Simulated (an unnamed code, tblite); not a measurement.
# C19H16F2O3S2: removing and adding an electron

What does removing or adding an electron cost or gain for C19H16F2O3S2? Each charged state is run at several levels.

Program: unnamed code, Gaussian basis. Level of theory: as each input shows. These are calculated values, not measurements.

Plan: charge -1 doublet, at the geometry of the singlet (PBE0-D4/def2-TZVP, PBE-D4/def2-TZVP, r2SCAN0-D4/def2-TZVP, LC-ωPBE(0.10)/def2-SVP, LC-ωPBE(0.15)/def2-SVP, LC-ωPBE(0.20)/def2-SVP, LC-ωPBE(0.30)/def2-SVP); charge -1 doublet, relaxed (PBE0-D4/def2-TZVP, PBE-D4/def2-TZVP); charge +1 doublet, at the geometry of the singlet (PBE0-D4/def2-TZVP, PBE-D4/def2-TZVP, r2SCAN0-D4/def2-TZVP, LC-ωPBE(0.10)/def2-SVP, LC-ωPBE(0.15)/def2-SVP, LC-ωPBE(0.20)/def2-SVP, LC-ωPBE(0.30)/def2-SVP); the starting singlet's energies come from earlier runs.

**1. The structure**

The singlet was relaxed beforehand with PBE-D4/def2-SVP.

SMILES `C[S+](c1ccccc1)c1ccccc1.O=S(=O)([O-])c1ccc(F)cc1F`, 42 atoms, charge 0, spin multiplicity 1.

Atoms are counted from 1 here; the program's logs count them from 0.

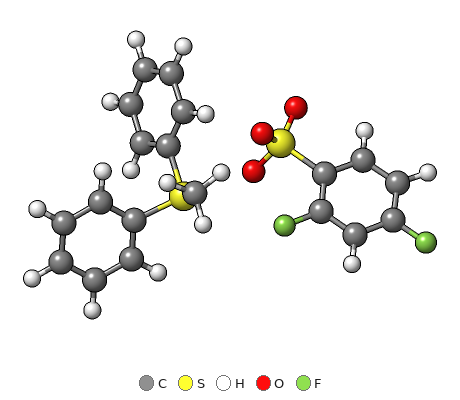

The structure; carbon grey, sulfur yellow, hydrogen white, oxygen red, fluorine green.

**2. Charge -1 doublet at the fixed geometry, PBE0-D4/def2-TZVP**

The input, in.yaml:

```yaml
crystal:
  periodic: [false, false, false]
  atoms:
    - {symbol: C, position_ang: [-1.300001, -0.856554, 0.407177]}
    - {symbol: S, position_ang: [-0.692345, 0.789682, -0.046787]}
    - {symbol: C, position_ang: [-2.208159, 1.753289, 0.282806]}
    - {symbol: C, position_ang: [-2.780005, 1.873229, 1.561282]}
    - {symbol: C, position_ang: [-3.961149, 2.611064, 1.711309]}
    - {symbol: C, position_ang: [-4.561936, 3.221962, 0.595758]}
    - {symbol: C, position_ang: [-3.980498, 3.099744, -0.674538]}
    - {symbol: C, position_ang: [-2.794783, 2.363508, -0.836239]}
    - {symbol: C, position_ang: [0.309542, 1.334975, 1.357928]}
    - {symbol: C, position_ang: [0.425554, 2.722903, 1.543713]}
    - {symbol: C, position_ang: [1.235507, 3.200456, 2.582923]}
    - {symbol: C, position_ang: [1.920488, 2.299065, 3.413329]}
    - {symbol: C, position_ang: [1.802589, 0.918239, 3.196963]}
    - {symbol: C, position_ang: [1.000831, 0.416985, 2.159455]}
    - {symbol: H, position_ang: [-1.878329, -0.788113, 1.345903]}
    - {symbol: H, position_ang: [-0.416004, -1.538107, 0.487257]}
    - {symbol: H, position_ang: [-1.939310, -1.163715, -0.440631]}
    - {symbol: H, position_ang: [-2.296468, 1.409349, 2.434332]}
    - {symbol: H, position_ang: [-4.415980, 2.713201, 2.708095]}
    - {symbol: H, position_ang: [-5.489082, 3.801085, 0.721911]}
    - {symbol: H, position_ang: [-4.447102, 3.581064, -1.546957]}
    - {symbol: H, position_ang: [-2.323758, 2.265382, -1.826540]}
    - {symbol: H, position_ang: [-0.114836, 3.427355, 0.894334]}
    - {symbol: H, position_ang: [1.333270, 4.285346, 2.737785]}
    - {symbol: H, position_ang: [2.558876, 2.677231, 4.225940]}
    - {symbol: H, position_ang: [2.357162, 0.207127, 3.826979]}
    - {symbol: H, position_ang: [0.970498, -0.666976, 1.958077]}
    - {symbol: O, position_ang: [1.267682, -2.357574, 0.686109]}
    - {symbol: S, position_ang: [2.094966, -1.603877, -0.337041]}
    - {symbol: O, position_ang: [3.515220, -1.402249, 0.035096]}
    - {symbol: O, position_ang: [1.376526, -0.354325, -0.817271]}
    - {symbol: C, position_ang: [2.109437, -2.680532, -1.794952]}
    - {symbol: C, position_ang: [3.331528, -3.175224, -2.272301]}
    - {symbol: C, position_ang: [3.384793, -4.011552, -3.396303]}
    - {symbol: C, position_ang: [2.186106, -4.342875, -4.039610]}
    - {symbol: F, position_ang: [2.213749, -5.144342, -5.120567]}
    - {symbol: C, position_ang: [0.947135, -3.863811, -3.593134]}
    - {symbol: C, position_ang: [0.929557, -3.031410, -2.470127]}
    - {symbol: F, position_ang: [-0.263143, -2.571661, -2.042027]}
    - {symbol: H, position_ang: [4.240798, -2.878278, -1.728498]}
    - {symbol: H, position_ang: [4.334800, -4.407739, -3.781090]}
    - {symbol: H, position_ang: [0.016267, -4.133295, -4.109817]}
basis:
  gaussian: {orbitals: def2-TZVP, fitting: {mean_field: def2-universal-jkfit}}
total_charge: -1
magnetization: {spin_polarized: true, initial_magnetization: 1}
hamiltonian: {xc: pbe0, dispersion: d4}
scf: {omitted_lower_state_checks: [starts]}
output: {orbitals: {seedname: orbitals}}
```

Command:

```
> dft run in.yaml --threads 2 --pin off --events-out ev --progress --plain --max-ram 32768MiB --backend cuda --devices 0, --max-vram 18GiB
```

What it wrote, shortened:

```text
Functional definition: PBE0
  name "PBE0"
  cite "Adamo & Barone, J. Chem. Phys. 110, 6158 (1999) doi:10.1063/1.478522"
  cite "Perdew, Burke & Ernzerhof, Phys. Rev. Lett. 77, 3865 (1996) doi:10.1103/PhysRevLett.77.3865"
  parent pbe
[...]
2354 factors; integrals over basis functions are off by at most 1.6e0 eV
[...]
mean field -53177.75852795 eV, -1954.2465807230 hartree, gradient 4.3e-6 eV, S^2 0.760856; 0 other end points of the search recorded, 0 dependent functions left out
reference -53177.75859270 eV, -1954.2465831022 hartree; 103, 102 occupied and 811, 812 virtual orbitals, 2354 factors
Total energy: -53179.36973429 eV, -1954.3057914636 hartree
Checks for a lower state left out: starts
```

It took 17 s on 1 × H100 (card shared with other runs) with 2 threads of AMD EPYC 7R13, shared host; peak host memory 1.6 GiB.

From the report: HOMO 0.88 eV, LUMO 1.64 eV (over both spins); ⟨S²⟩ 0.761 (pure: 0.75). Doubts: highest occupied level lies above zero.

**3. Charge -1 doublet at the fixed geometry, PBE-D4/def2-TZVP**

start.molden holds the orbitals of an earlier run on this state, given as this run's starting guess.

Changes to in.yaml since step 2:

```diff
@@ -46,6 +46,6 @@
 basis:
-  gaussian: {orbitals: def2-TZVP, fitting: {mean_field: def2-universal-jkfit}}
+  gaussian: {orbitals: def2-TZVP, fitting: {mean_field: def2-universal-jkfit}, initial_orbitals: start.molden}
 total_charge: -1
 magnetization: {spin_polarized: true, initial_magnetization: 1}
-hamiltonian: {xc: pbe0, dispersion: d4}
+hamiltonian: {xc: pbe, dispersion: d4}
 scf: {omitted_lower_state_checks: [starts]}
```

Launched as before.

What it wrote, shortened:

```text
Functional definition: PBE
  name "PBE"
  cite "Perdew, Burke & Ernzerhof, Phys. Rev. Lett. 77, 3865 (1996) doi:10.1103/PhysRevLett.77.3865"
  parent pbe
[...]
2354 factors; integrals over basis functions are off by at most 1.6e0 eV
[...]
mean field -53175.23459593 eV, -1954.1538279318 hartree, gradient 2.8e-6 eV, S^2 0.752594; 0 other end points of the search recorded, 0 dependent functions left out
reference -53175.23468531 eV, -1954.1538312165 hartree; 103, 102 occupied and 811, 812 virtual orbitals, 2354 factors
Total energy: -53177.08921391 eV, -1954.2219838857 hartree
Checks for a lower state left out: starts
```

Run time: 11 s. Hardware: 1 × H100 (card shared with other runs) with 2 threads of AMD EPYC 7R13, shared host; peak host memory 1.6 GiB.

HOMO 1.12 eV, LUMO 1.16 eV (over both spins); ⟨S²⟩ 0.753 (pure: 0.75). Doubts: highest occupied level lies above zero.

**4. Charge -1 doublet at the fixed geometry, r2SCAN0-D4/def2-TZVP**

Changes to in.yaml since step 3:

```diff
@@ -49,3 +49,3 @@
 magnetization: {spin_polarized: true, initial_magnetization: 1}
-hamiltonian: {xc: pbe, dispersion: d4}
+hamiltonian: {xc: {name: r2SCAN0}, dispersion: d4}
 scf: {omitted_lower_state_checks: [starts]}
```

Same command.

What it wrote, shortened:

```text
Functional definition: r2SCAN0
  name "r2SCAN0"
  cite "Bursch, Neugebauer, Ehlert & Grimme, J. Chem. Phys. 156, 134105 (2022) doi:10.1063/5.0086040"
  cite "Furness, Kaplan, Ning, Perdew & Sun, J. Phys. Chem. Lett. 11, 8208 (2020) doi:10.1021/acs.jpclett.0c02405"
  cite "Furness, Kaplan, Ning, Perdew & Sun, J. Phys. Chem. Lett. 11, 9248 (2020) doi:10.1021/acs.jpclett.0c03077"
  parent r2scan
[...]
2354 factors; integrals over basis functions are off by at most 1.6e0 eV
[...]
mean field -53198.51310743 eV, -1955.0092974509 hartree, gradient 5.2e-6 eV, S^2 0.773146; 0 other end points of the search recorded, 0 dependent functions left out
reference -53198.51312974 eV, -1955.0092982705 hartree; 103, 102 occupied and 811, 812 virtual orbitals, 2354 factors
Total energy: -53199.15192102 eV, -1955.0327734170 hartree
Checks for a lower state left out: starts
```

Run time: 15 s. Hardware: 1 × H100 (card shared with other runs) with 2 threads of AMD EPYC 7R13, shared host; peak host memory 1.8 GiB.

From the report: HOMO 0.79 eV, LUMO 1.70 eV (over both spins); ⟨S²⟩ 0.773 (pure: 0.75). Doubts: highest occupied level lies above zero.

**5. Charge -1 doublet at the fixed geometry, LC-ωPBE(0.10)/def2-SVP**

Changes to in.yaml since step 4:

```diff
@@ -46,6 +46,6 @@
 basis:
-  gaussian: {orbitals: def2-TZVP, fitting: {mean_field: def2-universal-jkfit}, initial_orbitals: start.molden}
+  gaussian: {orbitals: def2-SVP, fitting: {mean_field: def2-universal-jkfit}, initial_orbitals: start.molden}
 total_charge: -1
 magnetization: {spin_polarized: true, initial_magnetization: 1}
-hamiltonian: {xc: {name: r2SCAN0}, dispersion: d4}
+hamiltonian: {xc: {name: LC-wPBE, parameters: {omega: 0.1/bohr}}}
 scf: {omitted_lower_state_checks: [starts]}
```

Launched as before.

What it wrote, shortened:

```text
Functional definition: LC-wPBE
  name "LC-wPBE"
  cite "Vydrov & Scuseria, J. Chem. Phys. 125, 234109 (2006) doi:10.1063/1.2409292"
  cite "Heyd & Scuseria, J. Chem. Phys. 120, 7274 (2004) doi:10.1063/1.1668634"
  cite "Ernzerhof & Perdew, J. Chem. Phys. 109, 3313 (1998) doi:10.1063/1.476928"
  cite "Perdew, Burke & Ernzerhof, Phys. Rev. Lett. 77, 3865 (1996) doi:10.1103/PhysRevLett.77.3865"
  parent pbe
[...]
  with omega = 0.1/bohr from the input
[...]
2354 factors; integrals over basis functions are off by at most 2.2e-1 eV
2354 factors; integrals over basis functions are off by at most 1.8e-7 eV
[...]
mean field -53138.14084051 eV, -1952.7906575631 hartree, gradient 8.4e-6 eV, S^2 0.754095; 0 other end points of the search recorded, 0 dependent functions left out
reference -53138.14084075 eV, -1952.7906575720 hartree; 103, 102 occupied and 349, 350 virtual orbitals, 2354 factors
Total energy: -53138.14084075 eV, -1952.7906575720 hartree
Checks for a lower state left out: starts
```

Run time: 10 s. Hardware: 1 × H100 (card shared with other runs) with 2 threads of AMD EPYC 7R13, shared host.

HOMO 0.39 eV, LUMO 2.42 eV (over both spins); ⟨S²⟩ 0.754 (pure: 0.75). Doubts: highest occupied level lies above zero.

**6. Charge -1 doublet at the fixed geometry, LC-ωPBE(0.15)/def2-SVP**

Changes to in.yaml since step 5:

```diff
@@ -49,3 +49,3 @@
 magnetization: {spin_polarized: true, initial_magnetization: 1}
-hamiltonian: {xc: {name: LC-wPBE, parameters: {omega: 0.1/bohr}}}
+hamiltonian: {xc: {name: LC-wPBE, parameters: {omega: 0.15/bohr}}}
 scf: {omitted_lower_state_checks: [starts]}
```

The command is unchanged.

What it wrote, shortened:

```text
Functional definition: LC-wPBE
  name "LC-wPBE"
  cite "Vydrov & Scuseria, J. Chem. Phys. 125, 234109 (2006) doi:10.1063/1.2409292"
  cite "Heyd & Scuseria, J. Chem. Phys. 120, 7274 (2004) doi:10.1063/1.1668634"
  cite "Ernzerhof & Perdew, J. Chem. Phys. 109, 3313 (1998) doi:10.1063/1.476928"
  cite "Perdew, Burke & Ernzerhof, Phys. Rev. Lett. 77, 3865 (1996) doi:10.1103/PhysRevLett.77.3865"
  parent pbe
[...]
  with omega = 0.15/bohr from the input
[...]
2354 factors; integrals over basis functions are off by at most 2.2e-1 eV
2354 factors; integrals over basis functions are off by at most 2.2e-7 eV
[...]
mean field -53140.01526039 eV, -1952.8595412235 hartree, gradient 5.9e-6 eV, S^2 0.756467; 0 other end points of the search recorded, 0 dependent functions left out
reference -53140.01526048 eV, -1952.8595412267 hartree; 103, 102 occupied and 349, 350 virtual orbitals, 2354 factors
Total energy: -53140.01526048 eV, -1952.8595412267 hartree
Checks for a lower state left out: starts
```

Run time: 8.5 s. Hardware: 1 × H100 (card shared with other runs) with 2 threads of AMD EPYC 7R13, shared host.

HOMO 0.08 eV, LUMO 2.89 eV (over both spins); ⟨S²⟩ 0.756 (pure: 0.75). Doubts: highest occupied level lies above zero.

**7. Charge -1 doublet at the fixed geometry, LC-ωPBE(0.20)/def2-SVP**

Changes to in.yaml since step 6:

```diff
@@ -49,3 +49,3 @@
 magnetization: {spin_polarized: true, initial_magnetization: 1}
-hamiltonian: {xc: {name: LC-wPBE, parameters: {omega: 0.15/bohr}}}
+hamiltonian: {xc: {name: LC-wPBE, parameters: {omega: 0.2/bohr}}}
 scf: {omitted_lower_state_checks: [starts]}
```

The command is unchanged.

What it wrote, shortened:

```text
Functional definition: LC-wPBE
  name "LC-wPBE"
  cite "Vydrov & Scuseria, J. Chem. Phys. 125, 234109 (2006) doi:10.1063/1.2409292"
  cite "Heyd & Scuseria, J. Chem. Phys. 120, 7274 (2004) doi:10.1063/1.1668634"
  cite "Ernzerhof & Perdew, J. Chem. Phys. 109, 3313 (1998) doi:10.1063/1.476928"
  cite "Perdew, Burke & Ernzerhof, Phys. Rev. Lett. 77, 3865 (1996) doi:10.1103/PhysRevLett.77.3865"
  parent pbe
[...]
  with omega = 0.2/bohr from the input
[...]
2354 factors; integrals over basis functions are off by at most 2.2e-1 eV
2354 factors; integrals over basis functions are off by at most 2.5e-7 eV
[...]
mean field -53142.08430502 eV, -1952.9355772109 hartree, gradient 2.2e-5 eV, S^2 0.759828; 0 other end points of the search recorded, 0 dependent functions left out
reference -53142.08430507 eV, -1952.9355772127 hartree; 103, 102 occupied and 349, 350 virtual orbitals, 2354 factors
Total energy: -53142.08430507 eV, -1952.9355772127 hartree
Checks for a lower state left out: starts
```

Wall time 7 s (1 × H100 (card shared with other runs) with 2 threads of AMD EPYC 7R13, shared host).

HOMO -0.22 eV, LUMO 3.24 eV (over both spins); ⟨S²⟩ 0.760 (pure: 0.75).

**8. Charge -1 doublet at the fixed geometry, LC-ωPBE(0.30)/def2-SVP**

Changes to in.yaml since step 7:

```diff
@@ -49,3 +49,3 @@
 magnetization: {spin_polarized: true, initial_magnetization: 1}
-hamiltonian: {xc: {name: LC-wPBE, parameters: {omega: 0.2/bohr}}}
+hamiltonian: {xc: {name: LC-wPBE, parameters: {omega: 0.3/bohr}}}
 scf: {omitted_lower_state_checks: [starts]}
```

Launched as before.

What it wrote, shortened:

```text
Functional definition: LC-wPBE
  name "LC-wPBE"
  cite "Vydrov & Scuseria, J. Chem. Phys. 125, 234109 (2006) doi:10.1063/1.2409292"
  cite "Heyd & Scuseria, J. Chem. Phys. 120, 7274 (2004) doi:10.1063/1.1668634"
  cite "Ernzerhof & Perdew, J. Chem. Phys. 109, 3313 (1998) doi:10.1063/1.476928"
  cite "Perdew, Burke & Ernzerhof, Phys. Rev. Lett. 77, 3865 (1996) doi:10.1103/PhysRevLett.77.3865"
  parent pbe
[...]
  with omega = 0.3/bohr from the input
[...]
2354 factors; integrals over basis functions are off by at most 2.2e-1 eV
2354 factors; integrals over basis functions are off by at most 3.3e-7 eV
[...]
mean field -53145.87898991 eV, -1953.0750293086 hartree, gradient 2.2e-5 eV, S^2 0.769242; 0 other end points of the search recorded, 0 dependent functions left out
reference -53145.87898993 eV, -1953.0750293094 hartree; 103, 102 occupied and 349, 350 virtual orbitals, 2354 factors
Total energy: -53145.87898993 eV, -1953.0750293094 hartree
Checks for a lower state left out: starts
```

It took 11 s on 1 × H100 (card shared with other runs) with 2 threads of AMD EPYC 7R13, shared host.

Report: HOMO -0.66 eV, LUMO 3.63 eV (over both spins); ⟨S²⟩ 0.769 (pure: 0.75).

**9. Vertical electron affinity**

Starting state less charged state (positive: the electron is bound), singlet to doublet; the starting state's energies are those of its earlier runs.

| level | vertical electron affinity (eV) | time |
| --- | --- | --- |
| PBE-D4/def2-TZVP | +0.73 | 17 s |
| PBE0-D4/def2-TZVP | +0.54 | 25 s |
| r2SCAN0-D4/def2-TZVP | +0.54 | 25 s |

Times add the two runs; a level without a time comes out of a correlated run.

Beside −ε(LUMO) of the starting state:

| level | −ε(LUMO) (eV) | by difference (eV) | mismatch (eV) |
| --- | --- | --- | --- |
| PBE-D4/def2-TZVP | 2.74 | 0.73 | +2.01 |
| PBE0-D4/def2-TZVP | 1.89 | 0.54 | +1.35 |
| r2SCAN0-D4/def2-TZVP | 1.82 | 0.54 | +1.28 |

(Continued in part 2 of 3.)
